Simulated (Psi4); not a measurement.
# H2CO (formaldehyde): B3LYP/6-31G(d) (Cartesian functions)

Aim: the vertical ionisation energy of H2CO (formaldehyde) at B3LYP/6-31G* (Cartesian functions), from 2 runs. 

Program for the calculation: Psi4 1.11.

**What was measured.**

From NIST CCCBDB, for the gas: vertical ionisation energy 10.88 eV; dipole moment 2.33 D.

The results are compared with them further down.

**1. The structure to begin with**

The species is H2CO (4 atoms), meant as a singlet with charge 0. As SMILES, `C=O`. Geometry: relaxed at PBE0-D4/def2-TZVP.

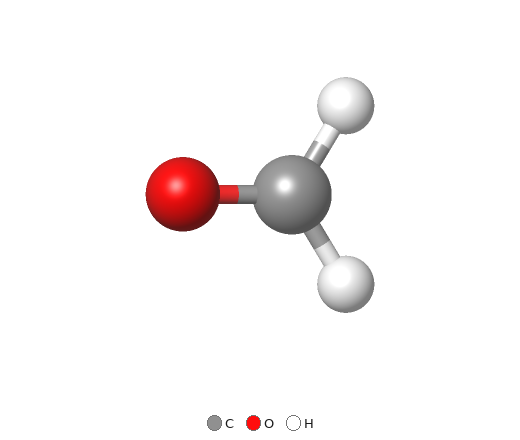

The structure, seen from a chosen angle (carbon grey, oxygen red, hydrogen white).

**2. Energy and gradient at B3LYP/6-31G(d) (Cartesian functions)**

The input, ch2o.xyz:

```xyz
4
CH2O
C     -0.002800    -0.002200    -0.003300
O      0.692000     0.544400     0.801300
H     -0.544800     0.559700    -0.790500
H     -0.144300    -1.101900    -0.007500
```

The input, run.py:

```python
import psi4

psi4.set_memory('1600 MB')
psi4.set_num_threads(1)
psi4.set_output_file('output.dat', False)

with open('ch2o.xyz') as f:
    atoms = ''.join(f.readlines()[2:])
m = psi4.geometry('0 1\n' + atoms + 'symmetry c1\nno_reorient\nno_com')

psi4.set_options({
    'basis': '6-31G*',
    'puream': False,
    'e_convergence': 1e-09,
    'd_convergence': 1e-08,
    'scf_type': 'pk',
    'dft_radial_points': 99,
    'dft_spherical_points': 590,
})

E = psi4.gradient("b3lyp", molecule=m)
print('gradient / Eh bohr^-1')
print(E.np.round(6))
```

Started as:

```bash
$ python run.py
```

output.dat:

```text
[...]
  Running in c1 symmetry.
[...]
  Nuclear repulsion =   31.458073186441517
[...]
  Multiplicity = 1
[...]
  Nalpha       = 8
  Nbeta        = 8
[...]
    Number of basis functions: 34
[...]
   @RKS iter   1:  -114.39314158382216   -3.04657e-01   1.48101e-02 DIIS/ADIIS
[...]
   @RKS iter  10:  -114.50023162457218    1.42109e-14   1.36638e-09 DIIS
[...]
    Orbital Energies [Eh]
    ---------------------
    Doubly Occupied:
       1A    -19.168726     2A    -10.287111     3A     -1.066829
       4A     -0.635784     5A     -0.498118     6A     -0.450531
       7A     -0.402636     8A     -0.267700
[...]
  @RKS Final Energy:  -114.50023162457218
   => Energetics <=
    Nuclear Repulsion Energy =             31.4580731864415171
    One-Electron Energy =                -217.8115449706934044
    Two-Electron Energy =                  83.7488711023928403
    DFT Exchange-Correlation Energy =     -11.8956309427131313
    Empirical Dispersion Energy =           0.0000000000000000
    VV10 Nonlocal Energy =                  0.0000000000000000
    Total Energy =                       -114.5002316245721801
[...]
 Multipole Moments:
 ------------------------------------------------------------------------------------
     Multipole            Electronic (a.u.)      Nuclear  (a.u.)        Total (a.u.)
 ------------------------------------------------------------------------------------
 L = 1.  Multiply by 2.5417464519 to convert [e a0] to [Debye]
 Dipole X            :         -9.6173869            9.1275662           -0.4898208
 Dipole Y            :         -7.5658682            7.1805813           -0.3852869
 Dipole Z            :        -11.1357072           10.5684823           -0.5672249
 Magnitude           :                                                    0.8426829
[...]
  -Total Gradient:
     Atom            X                  Y                   Z
    ------   -----------------  -----------------  -----------------
       1        0.009256263573     0.007333077205     0.010699777323
       2       -0.011969723729    -0.009421920685    -0.013856695626
       3        0.001472010234     0.000595170316     0.001799149843
       4        0.001240981658     0.001493305487     0.001357225287
[...]
```

Standard output:

```text
gradient / Eh bohr^-1
[[ 0.009256  0.007333  0.0107  ]
 [-0.01197  -0.009422 -0.013857]
 [ 0.001472  0.000595  0.001799]
 [ 0.001241  0.001493  0.001357]]
```

Wall time 4.5 s (1 thread of AMD EPYC 9B14 (Zen 4), shared host); peak memory 0.43 GiB.

**3. The doublet cation, same level**

The input, calc.py:

```python
import psi4

psi4.set_memory('1600 MB')
psi4.set_num_threads(1)
psi4.core.set_output_file('ch2o.out', False)

mol = psi4.geometry("""
1 2
C     -0.00529123    -0.00415740    -0.00623610
O      1.30769048     1.02876690     1.51423754
H     -1.02952279     1.05767971    -1.49382850
H     -0.27268748    -2.08228922    -0.01417295
units bohr
symmetry c1
no_reorient
no_com
""")

options = {'reference': 'uks', 'puream': False, 'e_convergence': 1e-09, 'd_convergence': 1e-08, 'scf_type': 'pk', 'dft_radial_points': 99, 'dft_spherical_points': 590, 'maxiter': 100}
psi4.set_options(options)

result, w = psi4.gradient('b3lyp/6-31G*', return_wfn=True)
psi4.oeprop(w, 'LOWDIN_CHARGES', 'QUADRUPOLE', 'WIBERG_LOWDIN_INDICES', title='B3LYP')
print('gradient / Eh bohr^-1')
print(result.np.round(6))
print(f'energy = {w.energy():.10f} Eh')
```

Started as:

```bash
$ python calc.py
```

ch2o.out, cut to the lines that bear on the results:

```text
[...]
  Running in c1 symmetry.
[...]
  Nuclear repulsion =   31.458073210444926
[...]
  Multiplicity = 2
[...]
  Nalpha       = 8
  Nbeta        = 7
[...]
    Number of basis functions: 34
[...]
   @UKS iter   1:  -114.08751562506686    9.68914e-04   5.21098e-03 DIIS/ADIIS
[...]
   @UKS iter  12:  -114.10608334784726   -1.98952e-13   1.79140e-09 DIIS
[...]
   @S^2 Observed:                7.579985497E-01
[...]
  @UKS Final Energy:  -114.10608334784726
   => Energetics <=
    Nuclear Repulsion Energy =             31.4580732104449261
    One-Electron Energy =                -211.6390611198412159
    Two-Electron Energy =                  77.6519464647679456
    DFT Exchange-Correlation Energy =     -11.5770419032189107
    Empirical Dispersion Energy =           0.0000000000000000
    VV10 Nonlocal Energy =                  0.0000000000000000
    Total Energy =                       -114.1060833478472603
[...]
  -Total Gradient:
     Atom            X                  Y                   Z
    ------   -----------------  -----------------  -----------------
       1        0.002387277890     0.001922246047     0.002749101404
       2       -0.001883759122    -0.001482237937    -0.002178692364
       3        0.001545296498    -0.007639897061     0.003222364880
       4       -0.002049279545     0.007199524206    -0.003793312480
[...]
 Multipole Moments:
 ------------------------------------------------------------------------------------
     Multipole            Electronic (a.u.)      Nuclear  (a.u.)        Total (a.u.)
 ------------------------------------------------------------------------------------
 L = 1.  Multiply by 2.5417464519 to convert [e a0] to [Debye]
 Dipole X            :         -9.2804933            9.1275662           -0.1529271
 Dipole Y            :         -7.3009396            7.1805813           -0.1203583
 Dipole Z            :        -10.7456362           10.5684823           -0.1771540
 Magnitude           :                                                    0.2631660
 L = 2.  Multiply by 1.3450342976 to convert [e a0^2] to [Debye ang]
 Quadrupole XX       :        -21.5600625           14.8148788           -6.7451837
 Quadrupole XY       :        -10.2803538           10.2415103           -0.0388436
[...]
```

On the terminal:

```text
gradient / Eh bohr^-1
[[ 0.002387  0.001922  0.002749]
 [-0.001884 -0.001482 -0.002179]
 [ 0.001545 -0.00764   0.003222]
 [-0.002049  0.0072   -0.003793]]
energy = -114.1060833478 Eh
```

It took 8.1 s on 1 thread of AMD EPYC 9B14 (Zen 4), shared host; peak memory 0.44 GiB.

**4. Summary of results**

At B3LYP/6-31G* (Cartesian functions):

| quantity | value |
| --- | --- |
| singlet H2CO: total energy | -114.50023 Eh |
| singlet H2CO: dipole moment | 2.14 D |
| singlet H2CO: HOMO energy | -7.28 eV |
| singlet H2CO: LUMO energy | -1.06 eV |
| singlet H2CO: HOMO–LUMO gap | 6.23 eV |
| singlet H2CO: largest force on an atom | 1.059 eV/Å |
| doublet cation: total energy | -114.10608 Eh |
| doublet cation: HOMO energy (highest over α and β) | -18.96 eV |
| doublet cation: LUMO energy (lowest over α and β) | -14.17 eV |
| doublet cation: ⟨S²⟩ | 0.758 |
| doublet cation: largest force on an atom | 0.434 eV/Å |
| vertical ionisation energy (to the doublet cation) | 10.725 eV |

In words: The vertical ionisation energy comes to 10.73 eV (247 kcal/mol). The largest force (singlet H2CO) is 1.06 eV/Å: the shape isn't a stationary point for this species at this level. The negative HOMO energy of the first species, 7.28 eV, lies 3.44 eV below that difference. The measured vertical value is 10.88 eV (NIST CCCBDB): this level is 0.15 eV (1.4 %) too low. At B3LYP/6-31G*: The measured dipole moment is 2.33 D (NIST CCCBDB); the computed value is 0.19 D (8 %) too low.
